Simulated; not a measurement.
# Li3W2: what a guessed cell relaxes into, part 2 of 2

Aim: relax a trial structure of Li3W2 and see where it ends.

DFT PBE, scalar-relativistic, plane waves, PAW. The steps go on from the part before.

### 4 Full relaxation

The end of the coarse run is made exact in the group found at a tolerance of 0.06 Å and reduced to its primitive cell.

File input.yaml:

```yaml
crystal:
  lattice:
    - [4.2084897783, 0.0, 0.0]
    - [-2.1042448891, 3.6446590596, 0.0]
    - [0.0, 0.0, 6.0229867437]
  atoms:
    - { symbol: Li, position: [0.3333333333, 0.6666666667, 0.6343063199] }
    - { symbol: Li, position: [0.6666666667, 0.3333333333, 0.3656936801] }
    - { symbol: Li, position: [0.0, 0.0, 0.0] }
    - { symbol: W, position: [0.3333333333, 0.6666666667, 0.0887933866] }
    - { symbol: W, position: [0.6666666667, 0.3333333333, 0.9112066134] }
basis:
  ecutwfc: 420
kpoints:
  mp_grid: { grid: [12, 12, 6] }
hamiltonian:
  xc: pbe
scf:
  occupations: { method: gaussian, width: 0.1 }
output:
  forces: true
  stress: true
  eigenvalues: true
relax:
  adjacent_minimum: "off"
  f_tol: 0.01
  max_steps: 80
  cell: { stress_tol: 0.05 }
```

Command:

```console
$ dft run input.yaml --threads 1 --pin off --max-ram 2560MiB --backend cpu --events-out ev --progress --plain --runs-dir out
```

The log of the run:

```text
Warning: RAYON_NUM_THREADS=1 ignored (pool sized by the plan → 1); use --threads N
Engine: dft, x86_64-unknown-linux-gnu
Pseudopotentials: kind: paw
Pseudopotential: Li, paw, valence charge 3, recommended cutoff 420 eV (normal), Li.paw
Pseudopotential: W, paw, valence charge 14, recommended cutoff 420 eV (normal), W.paw
Functional definition: PBE
  parameter kappa = 0.804
  parameter beta = 0.06672455060314922
  exchange = pbe_x(kappa = kappa, mu = beta*pi^2/3)
  correlation = pbe_c(beta = beta)
Crystal: 5 atoms, lattice volume = 92.384 Å³
Basis set: ecut = 420 eV, 1803 PW (Γ), exchange–correlation on 60×60×90 points (8 copies of the dense FFT grid, shifted against one another)
Bands: 24, of which v1, the nominal top of the filled ones, is band 19 counted from 1 (18 counted from 0)
Symmetry: 12 space group operations
Space group: P-3m1 (ITA 164), of the structure as read, at distance tolerance 4.5e-5 Å
k-points: 100 of 864
Non-local potential: Li, projectors of the file, l = 0: 3, l = 1: 2, l = 2: 1
Non-local potential: W, projectors of the file, l = 0: 3, l = 1: 2, l = 2: 2, l = 3: 1
PAW form: soft (Blöchl's): semilocal exchange-correlation on the pseudo side does not see the compensation charge
PAW one-centre angular grid: Li, 110 points (default); XC on 64 Gauss nodes
PAW one-centre angular grid: W, 590 points (default); XC on 64 Gauss nodes
Initial density: superposition of atomic densities (neutral atoms: chi_scale 0, normalization atom), corrected by the library's trained network
Initial wavefunctions: pseudopotential atomic-orbital guess
Functional: x = pbe(κ = 0.804, μ = 0.2195149727645171), c = pbe(β = 0.06672455060314922)
SCF iter   1: F=—  HF=-21379.159619 eV  |F-HF|=—  |Δ(HF+E_count)|=         —  Δρ=5.41e-3  dr2=3.44e-2  ethr=1.77e-3  ⟨swp⟩=4.9  Hψ=10616  notcnv=0
preconditioner: auto → Kerker (q_TF=auto, 2.342 Å⁻¹)  [metal: Δε(μ)=0.008 eV  Ē_g=3.671 eV  σ=0.100 eV  W_gap=0.04  n_scr=22 (ndim 8)  ℏωp=15.0 eV  f_vac=0.001  D(μ)=3.72/eV (n_scr^D=22)]
SCF iter   2: F=—  HF=-21379.153066 eV  |F-HF|=—  |Δ(HF+E_count)|=   6.55e-3  Δρ=3.06e-3  dr2=1.24e-2  ethr=9.29e-5  ⟨swp⟩=1.0  Hψ=3204  notcnv=0
SCF iter   3: F=—  HF=-21379.150000 eV  |F-HF|=—  |Δ(HF+E_count)|=   3.07e-3  Δρ=4.96e-4  dr2=3.57e-4  ethr=3.36e-5  ⟨swp⟩=2.0  Hψ=3102  notcnv=0
SCF iter   4: F=—  HF=-21379.149950 eV  |F-HF|=—  |Δ(HF+E_count)|=   5.03e-5  Δρ=1.38e-4  dr2=2.97e-5  ethr=9.64e-7  ⟨swp⟩=2.4  Hψ=3487  notcnv=0
SCF iter   5: F=—  HF=-21379.149930 eV  |F-HF|=—  |Δ(HF+E_count)|=   1.96e-5  Δρ=4.28e-5  dr2=4.16e-6  ethr=8.02e-8  ⟨swp⟩=2.2  Hψ=3430  notcnv=0
SCF iter   6: F=—  HF=-21379.149931 eV  |F-HF|=—  |Δ(HF+E_count)|=   3.94e-7  Δρ=1.61e-5  dr2=5.45e-7  ethr=1.13e-8  ⟨swp⟩=1.8  Hψ=2528  notcnv=0
SCF iter   7: F=-21379.149931 eV  HF=-21379.149931 eV  |F-HF|=4.86e-9  |Δ(HF+E_count)|=   5.59e-8  Δρ=4.71e-6  dr2=3.17e-8  ethr=2.70e-10  ⟨swp⟩=7.1  Hψ=9157  notcnv=0
SCF 1 converged in 7 iterations: F = -21379.149931 eV  dr2 = 3.17e-8
relax step   1: F+E_penalty+E_count = -21379.14993060 eV  Δ(F+E_penalty+E_count) = +0.000e0 eV  max|allowed force component| = 8.178e-2 eV/Å  Δτ_max = 0.0000 Å  P = +0.009 GPa  Ω = 92.384 Å³  (7 SCF iters, dr2 threshold 1.00e-7 eV, accepted)
Crystal: 5 atoms, lattice volume = 92.591 Å³
Basis set: ecut = 420 eV, 1827 PW (Γ), exchange–correlation on 60×60×90 points (8 copies of the dense FFT grid, shifted against one another)
Initial density: handed on by an earlier stage of this run
Initial wavefunctions: those handed on with the density
iter 1 solved again at ethr=1.06e-5 eV; its pass at ethr=3.10e-3 eV (dr2=3.93e-3 eV) is discarded
SCF iter   1: F=—  HF=-21379.152859 eV  |F-HF|=—  |Δ(HF+E_count)|=         —  Δρ=2.73e-3  dr2=4.10e-3  ethr=1.06e-5  ⟨swp⟩=2.0  Hψ=10957  notcnv=0
preconditioner: auto → Kerker (q_TF=auto, 2.342 Å⁻¹)  [metal: Δε(μ)=0.007 eV  Ē_g=3.676 eV  σ=0.100 eV  W_gap=0.04  n_scr=22 (ndim 8)  ℏωp=14.9 eV  f_vac=0.000  D(μ)=3.63/eV (n_scr^D=22)]
SCF iter   2: F=—  HF=-21379.152335 eV  |F-HF|=—  |Δ(HF+E_count)|=   5.24e-4  Δρ=1.46e-3  dr2=1.36e-3  ethr=1.06e-5  ⟨swp⟩=1.0  Hψ=2400  notcnv=0
SCF iter   3: F=—  HF=-21379.152115 eV  |F-HF|=—  |Δ(HF+E_count)|=   2.20e-4  Δρ=1.27e-4  dr2=2.57e-5  ethr=3.66e-6  ⟨swp⟩=2.4  Hψ=3064  notcnv=0
SCF iter   4: F=—  HF=-21379.152081 eV  |F-HF|=—  |Δ(HF+E_count)|=   3.35e-5  Δρ=3.84e-5  dr2=2.68e-6  ethr=6.94e-8  ⟨swp⟩=2.0  Hψ=3135  notcnv=0
iter 5 did not close the SCF: its close was put off for the readings that it lacked (scf_convergence_deferred on its scf_iter line)
SCF iter   5: F=-21379.152081 eV  HF=-21379.152081 eV  |F-HF|=4.68e-8  |Δ(HF+E_count)|=   8.57e-8  Δρ=1.25e-5  dr2=3.35e-7  ethr=7.23e-9  ⟨swp⟩=2.2  Hψ=2989  notcnv=0
SCF iter   6: F=-21379.152081 eV  HF=-21379.152081 eV  |F-HF|=1.47e-8  |Δ(HF+E_count)|=   5.64e-9  Δρ=4.31e-6  dr2=4.75e-8  ethr=9.04e-10  ⟨swp⟩=2.5  Hψ=8484  notcnv=0
SCF 2 converged in 6 iterations: F = -21379.152081 eV  dr2 = 4.75e-8
relax step   2: F+E_penalty+E_count = -21379.15208106 eV  Δ(F+E_penalty+E_count) = -2.150e-3 eV  max|allowed force component| = 1.141e-2 eV/Å  Δτ_max = 0.0160 Å  P = +0.201 GPa  Ω = 92.591 Å³  energy of the carried Pulay correction = -2.526e-5 eV  (6 SCF iters, dr2 threshold 4.18e-7 eV, accepted)
Crystal: 5 atoms, lattice volume = 93.145 Å³
Basis set: ecut = 420 eV, 1861 PW (Γ), exchange–correlation on 60×60×90 points (8 copies of the dense FFT grid, shifted against one another)
iter 1 solved again at ethr=5.24e-6 eV; its pass at ethr=3.10e-3 eV (dr2=1.94e-3 eV) is discarded
SCF iter   1: F=—  HF=-21379.153320 eV  |F-HF|=—  |Δ(HF+E_count)|=         —  Δρ=2.16e-3  dr2=2.06e-3  ethr=5.24e-6  ⟨swp⟩=2.0  Hψ=11874  notcnv=0
preconditioner: auto → Kerker (q_TF=auto, 2.339 Å⁻¹)  [metal: Δε(μ)=0.002 eV  Ē_g=3.669 eV  σ=0.100 eV  W_gap=0.01  n_scr=22 (ndim 8)  ℏωp=14.9 eV  f_vac=0.000  D(μ)=3.51/eV (n_scr^D=22)]
SCF iter   2: F=—  HF=-21379.153032 eV  |F-HF|=—  |Δ(HF+E_count)|=   2.88e-4  Δρ=1.20e-3  dr2=7.66e-4  ethr=5.24e-6  ⟨swp⟩=1.0  Hψ=2400  notcnv=0
SCF iter   3: F=—  HF=-21379.152889 eV  |F-HF|=—  |Δ(HF+E_count)|=   1.43e-4  Δρ=1.30e-4  dr2=3.61e-5  ethr=2.07e-6  ⟨swp⟩=1.9  Hψ=2924  notcnv=0
SCF iter   4: F=—  HF=-21379.152855 eV  |F-HF|=—  |Δ(HF+E_count)|=   3.43e-5  Δρ=4.18e-5  dr2=5.20e-6  ethr=9.75e-8  ⟨swp⟩=1.9  Hψ=2988  notcnv=0
iter 5 did not close the SCF: its close was put off for the readings that it lacked (scf_convergence_deferred on its scf_iter line)
SCF iter   5: F=-21379.152854 eV  HF=-21379.152854 eV  |F-HF|=2.55e-8  |Δ(HF+E_count)|=   2.51e-7  Δρ=1.14e-5  dr2=2.86e-7  ethr=1.41e-8  ⟨swp⟩=1.7  Hψ=2685  notcnv=0
SCF iter   6: F=-21379.152854 eV  HF=-21379.152854 eV  |F-HF|=3.34e-9  |Δ(HF+E_count)|=   2.21e-8  Δρ=3.97e-6  dr2=3.51e-8  ethr=7.73e-10  ⟨swp⟩=2.6  Hψ=7840  notcnv=0
SCF 3 converged in 6 iterations: F = -21379.152854 eV  dr2 = 3.51e-8
relax step   3: F+E_penalty+E_count = -21379.15285436 eV  Δ(F+E_penalty+E_count) = -7.733e-4 eV  max|allowed force component| = 3.793e-2 eV/Å  Δτ_max = 0.0109 Å  P = -0.060 GPa  Ω = 93.145 Å³  energy of the carried Pulay correction = -9.256e-5 eV  (6 SCF iters, dr2 threshold 3.10e-7 eV, accepted)
[... 11 lines left out ...]
relax step   4: F+E_penalty+E_count = -21379.15349829 eV  Δ(F+E_penalty+E_count) = -6.439e-4 eV  max|allowed force component| = 4.677e-2 eV/Å  Δτ_max = 0.0115 Å  P = -0.161 GPa  Ω = 93.322 Å³  energy of the carried Pulay correction = -1.140e-4 eV  (6 SCF iters, dr2 threshold 8.99e-8 eV, accepted)
[... 11 lines left out ...]
relax step   5: F+E_penalty+E_count = -21379.15369972 eV  Δ(F+E_penalty+E_count) = -2.014e-4 eV  max|allowed force component| = 1.051e-2 eV/Å  Δτ_max = 0.0143 Å  P = -0.130 GPa  Ω = 93.574 Å³  energy of the carried Pulay correction = -1.444e-4 eV  (6 SCF iters, dr2 threshold 1.37e-7 eV, accepted)
[... 10 lines left out ...]
relax step   6: F+E_penalty+E_count = -21379.15341395 eV  Δ(F+E_penalty+E_count) = +2.858e-4 eV  max|allowed force component| = 1.758e-2 eV/Å  Δτ_max = 0.0109 Å  P = +0.334 GPa  Ω = 92.708 Å³  energy of the carried Pulay correction = -3.959e-5 eV  (6 SCF iters, dr2 threshold 7.46e-8 eV, rejected (line search))
[... 12 lines left out ...]
relax step   7: F+E_penalty+E_count = -21379.15396255 eV  Δ(F+E_penalty+E_count) = -2.628e-4 eV  max|allowed force component| = 7.057e-3 eV/Å  Δτ_max = 0.0060 Å  P = -0.005 GPa  Ω = 93.320 Å³  energy of the carried Pulay correction = -1.137e-4 eV  (8 SCF iters, accepted)
Basis set: ecut = 420 eV, 1837 PW (Γ), exchange–correlation on 60×60×80 points (8 copies of the dense FFT grid, shifted against one another)
Initial wavefunctions: pseudopotential atomic-orbital guess (no wavefunctions were taken with the density)
iter 1 solved again at ethr=6.40e-8 eV; its pass at ethr=3.10e-3 eV (dr2=2.37e-5 eV) is discarded
SCF iter   1: F=—  HF=-21379.154032 eV  |F-HF|=—  |Δ(HF+E_count)|=         —  Δρ=6.10e-5  dr2=1.37e-7  ethr=6.40e-8  ⟨swp⟩=3.4  Hψ=16506  notcnv=0
preconditioner: auto → Kerker (q_TF=auto, 2.338 Å⁻¹)  [metal: Δε(μ)=0.006 eV  Ē_g=3.684 eV  σ=0.100 eV  W_gap=0.03  n_scr=22 (ndim 8)  ℏωp=14.9 eV  f_vac=0.000  D(μ)=3.17/eV (n_scr^D=22)]
SCF iter   2: F=—  HF=-21379.154061 eV  |F-HF|=—  |Δ(HF+E_count)|=   2.90e-5  Δρ=3.11e-5  dr2=3.59e-8  ethr=3.70e-10  ⟨swp⟩=2.0  Hψ=4115  notcnv=0
SCF iter   3: F=—  HF=-21379.154070 eV  |F-HF|=—  |Δ(HF+E_count)|=   8.60e-6  Δρ=1.13e-6  dr2=2.79e-10  ethr=9.71e-11  ⟨swp⟩=2.9  Hψ=4403  notcnv=0
SCF iter   4: F=—  HF=-21379.154070 eV  |F-HF|=—  |Δ(HF+E_count)|=   5.13e-9  Δρ=3.18e-7  dr2=6.14e-11  ethr=1.00e-12  ⟨swp⟩=2.5  Hψ=3997  notcnv=0
iter 5 did not close the SCF: its close was put off for the readings that it lacked (scf_convergence_deferred on its scf_iter line)
SCF iter   5: F=-21379.154070 eV  HF=-21379.154070 eV  |F-HF|=1.46e-11  |Δ(HF+E_count)|=  5.82e-11  Δρ=4.67e-8  dr2=5.47e-12  ethr=1.00e-12  ⟨swp⟩=1.0  Hψ=2400  notcnv=0
iter 6 did not close the SCF: its close was put off for the readings that it lacked (scf_convergence_deferred on its scf_iter line)
SCF iter   6: F=-21379.154070 eV  HF=-21379.154070 eV  |F-HF|=1.46e-11  |Δ(HF+E_count)|=  3.64e-12  Δρ=1.72e-8  dr2=7.56e-13  ethr=1.00e-12  ⟨swp⟩=1.0  Hψ=2400  notcnv=0
iter 7 did not close the SCF: its close was put off for the readings that it lacked (scf_convergence_deferred on its scf_iter line)
SCF iter   7: F=-21379.154070 eV  HF=-21379.154070 eV  |F-HF|=3.64e-12  |Δ(HF+E_count)|=  3.64e-12  Δρ=4.86e-9  dr2=3.08e-14  ethr=1.00e-12  ⟨swp⟩=1.0  Hψ=2400  notcnv=0
iter 8 did not close the SCF: its close was put off for the readings that it lacked (scf_convergence_deferred on its scf_iter line)
SCF iter   8: F=-21379.154070 eV  HF=-21379.154070 eV  |F-HF|=3.64e-12  |Δ(HF+E_count)|=  3.64e-12  Δρ=1.31e-9  dr2=2.69e-15  ethr=1.00e-12  ⟨swp⟩=1.0  Hψ=2400  notcnv=0
SCF iter   9: F=-21379.154070 eV  HF=-21379.154070 eV  |F-HF|=1.09e-11  |Δ(HF+E_count)|=  7.28e-12  Δρ=4.07e-10  dr2=3.49e-16  ethr=1.00e-12  ⟨swp⟩=1.0  Hψ=5201  notcnv=0
SCF 8 converged in 9 iterations: F = -21379.154070 eV  dr2 = 3.49e-16
relax step   8: F+E_penalty+E_count = -21379.15406952 eV  Δ(F+E_penalty+E_count) = -1.070e-4 eV  max|allowed force component| = 7.077e-3 eV/Å  Δτ_max = 0.0000 Å  P = -0.005 GPa  Ω = 93.320 Å³  stress off target by 7.24e-3 GPa  SCF on the basis re-selected at this cell (its energy is not comparable with the rows above)  (9 SCF iters)
basis re-selected at this cell: Δ(F+E_penalty+E_count) = -1.070e-4 eV, ΔP = -0.000 GPa vs the last step (what re-selecting the basis moved, of the pressure what is left beyond the Pulay correction that the steps carried, after the strain that the cell walked since its last selection, with what the two solves' SCF thresholds leave and, on support functions, any second-order correction that the steps lacked; it is no measure of the basis error at this ecutwfc). The dense FFT grid was sized anew with the basis: this SCF ran on 30×30×40 points, the steps before it on 30×30×45, so part of this shift can come from that change (see relax.cell in the input reference). This SCF's stress stands 7.24e-3 GPa from its target on what of the cell is left free (relax.cell.stress_tol is 5.00e-2 GPa) and its largest allowed force component is 7.08e-3 eV/Å (relax.f_tol is 1.00e-2 eV/Å): within both
SCF converged after 9 iterations
Free energy (F): -21379.154070 eV
Harris-Foulkes:  -21379.154070 eV  (|F-HF|=1.09e-11)
Internal energy: -21379.138218 eV  (E = F + TS)
E sigma→0 (E₀):  -21379.146144 eV
Entropy (-TS):   -0.015851 eV (-3.170 meV/atom)
Fermi energy:    7.746227 eV
--- Per-component energies (eV) ---
  E_band       = -759.574658
  E_kinetic    = 960.376715
  E_local      = -3608.422294  (includes V_loc(G=0)·N_el)
  E_nonlocal   = -90.763934
  E_hartree    = 1389.762306
  E_xc         = -560.462366
  E_vxc        = -511.828060  (∫ρ·V_xc dr)
  E_paw        = -17189.060279  (= ΣΔE_a)
  E_vpaw       = -288.461613  (= ΣTr[D̂ρ^β])
  E_aug_tail   = -0.000084  (compensation charges beyond the density's cutoff)
  E_ewald      = -2280.568283
  E_smearing   = -0.015851  (= −TS)
  E_closure    = -0.000000  (closes the sum)
  Σ components = -21379.154070   (vs F -21379.154070, Δ=0.00e0)
--- Forces (eV/Å), atoms counted from 1 ---
  atom   1  Li     0.00000000     0.00000000     0.00067054
  atom   2  Li     0.00000000    -0.00000000    -0.00067054
  atom   3  Li     0.00000000    -0.00000000     0.00000000
  atom   4  W      0.00000000    -0.00000000    -0.00707726
  atom   5  W     -0.00000000     0.00000000     0.00707726
  max |Σ_I F_I| component: 9.25e-18 eV/Å
--- Stress (GPa, compression-positive) ---
       -0.007236       0.000000       0.000000
       -0.000000      -0.007236       0.000000
        0.000000       0.000000      -0.001300
  P = ⅓ Tr σ = -0.0053 GPa (-0.053 kbar)
--- Band table (eV; the first three rows and the last of 100) ---
  k-point 0: bands = ["-65.5537", "-65.4165", "-38.1654", "-38.1489", "-37.3068", "-30.0704", "-30.0704", "-29.8569", "-29.7869", "-29.4173", "-29.4173", "2.0049", "5.2546", "5.2546", "5.7791", "6.2742", "6.2942", "6.2942", "8.1559", "9.3824", "9.3824", "10.1991", "10.1991", "10.3430"]
  k-point 1: bands = ["-65.5537", "-65.4165", "-38.1655", "-38.1488", "-37.3068", "-30.0704", "-30.0704", "-29.8568", "-29.7869", "-29.4173", "-29.4173", "2.0541", "5.2476", "5.2476", "5.5103", "6.2876", "6.2876", "6.3447", "8.0101", "9.3393", "9.3393", "10.3060", "10.3060", "10.9661"]
  k-point 2: bands = ["-65.5537", "-65.4165", "-38.1656", "-38.1487", "-37.3068", "-30.0704", "-30.0704", "-29.8567", "-29.7867", "-29.4173", "-29.4173", "2.1641", "5.0787", "5.2338", "5.2338", "6.2746", "6.2746", "6.3951", "7.8447", "9.2781", "9.2781", "10.4957", "10.4957", "12.3608"]
  k-point 99: bands = ["-65.4852", "-65.4852", "-38.1570", "-38.1570", "-37.3130", "-30.1655", "-30.0297", "-30.0297", "-29.5382", "-29.5382", "-29.3129", "4.9330", "4.9330", "5.3934", "5.8786", "5.9921", "5.9921", "7.7478", "7.7478", "7.8644", "9.1464", "9.1464", "9.7425", "10.1550"]
--- Relaxed structure (7 steps of the walk, 6 accepted, 1 SCFs on fresh bases) ---
  F+E_penalty+E_count = -21379.15406952 eV   max|allowed force component| = 7.077e-3 eV/Å   (the final SCF, on the basis selected at the relaxed cell)
  cell:  # Å, volume = 93.3195 Å³
    - [4.249994127633095, -2.91520900095177e-11, -1.6734208463057094e-32]
    - [-2.124997063791301, 3.6806028804795203, 2.285935387256172e-32]
    - [-2.394918867522615e-32, 2.394918867522615e-32, 5.965753592168673]
  atoms:
    - { symbol: Li, position: [0.3333333333333334, 0.6666666666666667, 0.6294144741105294] }
    - { symbol: Li, position: [0.6666666666666667, 0.33333333333333337, 0.3705855258894706] }
    - { symbol: Li, position: [-2.2611403499182453e-34, -1.5324332804392169e-34, -6.588873714519077e-83] }
    - { symbol: W, position: [0.3333333333333334, 0.6666666666666667, 0.08205172606336898] }
    - { symbol: W, position: [0.6666666666666667, 0.33333333333333337, 0.9179482739366309] }
```

Run time: 47 s. Hardware: 1 thread of Intel Xeon 6975P-C (Granite Rapids), shared host; peak memory 0.51 GiB.

Relaxation path:

| step | energy from step 1 (eV/cell) | largest force component (eV/Å) | pressure (GPa) | volume (Å³) |
| --- | --- | --- | --- | --- |
| 1 | 0.0000 | 0.0818 | 0.01 | 92.38 |
| 2 | -0.0022 | 0.0114 | 0.20 | 92.59 |
| 3 | -0.0029 | 0.0379 | -0.06 | 93.14 |
| 4 | -0.0036 | 0.0468 | -0.16 | 93.32 |
| 5 | -0.0038 | 0.0105 | -0.13 | 93.57 |
| 6 | -0.0035 | 0.0176 | 0.33 | 92.71 |
| 7 | -0.0040 | 0.0071 | 0.00 | 93.32 |
| 8 | -0.0041 | 0.0071 | -0.01 | 93.32 |

Step 1 is the start. Step 8 repeats the geometry before it on a plane-wave basis chosen anew for that cell, so its energy need not be comparable with the rows above. Step 6 was tried and not accepted.

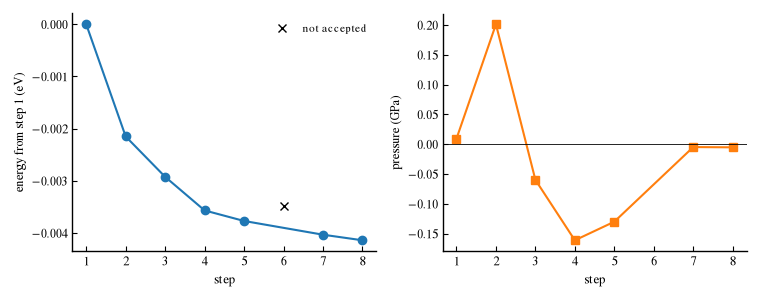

Energy and pressure along the relaxation.

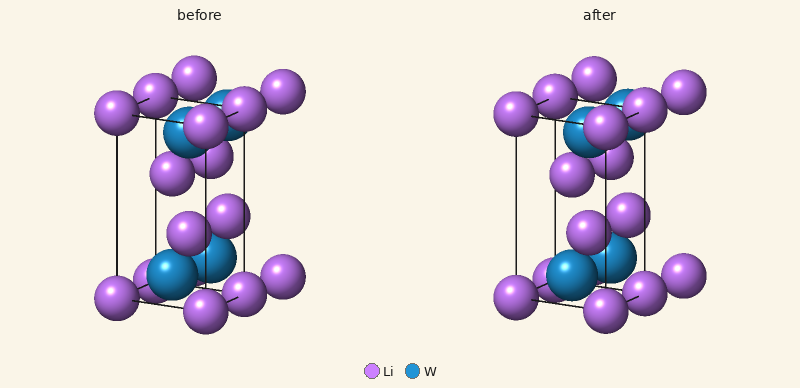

The structure before (left) and after (right) the relaxation, drawn at the same scale. The change is too small to see at this scale.

|  | before | after | change |
| --- | --- | --- | --- |
| a (Å) | 4.208 | 4.250 | +1.0 % |
| b (Å) | 4.208 | 4.250 | +1.0 % |
| c (Å) | 6.023 | 5.966 | -1.0 % |
| volume (Å³/atom) | 18.48 | 18.66 | +1.0 % |
| shortest distance (Å) | 2.488 | 2.502 | +0.6 % |
| space group (0.01 Å) | P-3m1 | P-3m1 | same |

Forces and stress were held to the start's 12 operations: a distortion of lower symmetry was not tested.

### 5 Summary of results

This closing draws on all 2 parts. Changes of volume or cell count from the first structure of part 1.

| quantity | value |
| --- | --- |
| symmetry at the end (tolerance 0.05 Å) | space group P-3m1 (No. 164) |
| conventional cell | a = 4.250 Å, b = 4.250 Å, c = 5.966 Å, α = 90.00°, β = 90.00°, γ = 120.00° |
| volume | 18.66 Å³/atom |
| energy over the elements | +0.91 eV/atom |
| gap on the mesh | none (metal) |

**Reading.** The space group P-3m1 (No. 164) is kept, and the volume per atom grows by 18.6 % from the first guess. The formation energy is positive, so the separate elements lie lower. No finished test with a distortion of lower symmetry is shown, so the end may be a saddle point. Spin-orbit coupling is left out for W.
